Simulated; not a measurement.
# CuI: electrons along c and perpendicular to it

CuI (space group P3̄m1, No. 164), with a = 4.007 Å and c = 7.015 Å. The plot compares the c axis with directions perpendicular to it, at 300 K. Bands from the unnamed code (r²SCAN, 18 × 18 × 8 k-points) were interpolated to a fine mesh. The Boltzmann equation is solved for rigid bands with a constant relaxation time τ. The cell was relaxed with LDA.

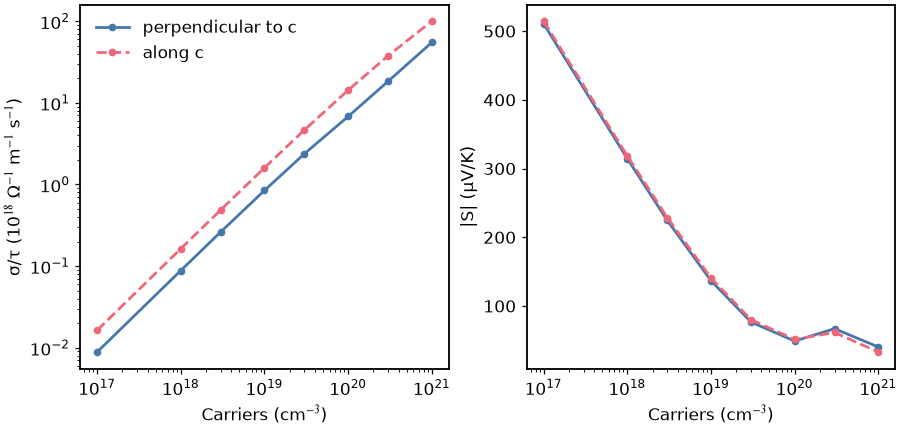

At 10²⁰ electrons per cm³ σ/τ is 2.1 times as large along c as perpendicular to it, while |S| differs by 2 µV/K (49 perpendicular to c, 51 along it). That is typical of a band with unequal masses: the masses set the conductivity in each direction, while the Seebeck coefficient depends mainly on where the Fermi level lies. The ratio is that of σ/τ; a relaxation time that depends on direction would change it. Spin–orbit coupling is left out. CuI usually takes another structure.

Unless a measurement is named, the values are calculated.

Wall times in the study that this comes from, which may hold more runs than are used here (unnamed code, r2SCAN, CuI, 4 atoms, k-mesh 9×9×4, cutoff 500 eV), all on 2 threads of Intel Xeon Platinum 8488C (Sapphire Rapids), shared host:

| run | dense mesh | runs | wall time |
| --- | --- | --- | --- |
| SCF | – | 1 | 9.3 s |
| SCF, dense-mesh levels and bands, from a saved state | 18×18×8 | 1 | 31 s |
| SCF and states at listed k-points, from a saved state | – | 3 | 7.3 to 23 s each |
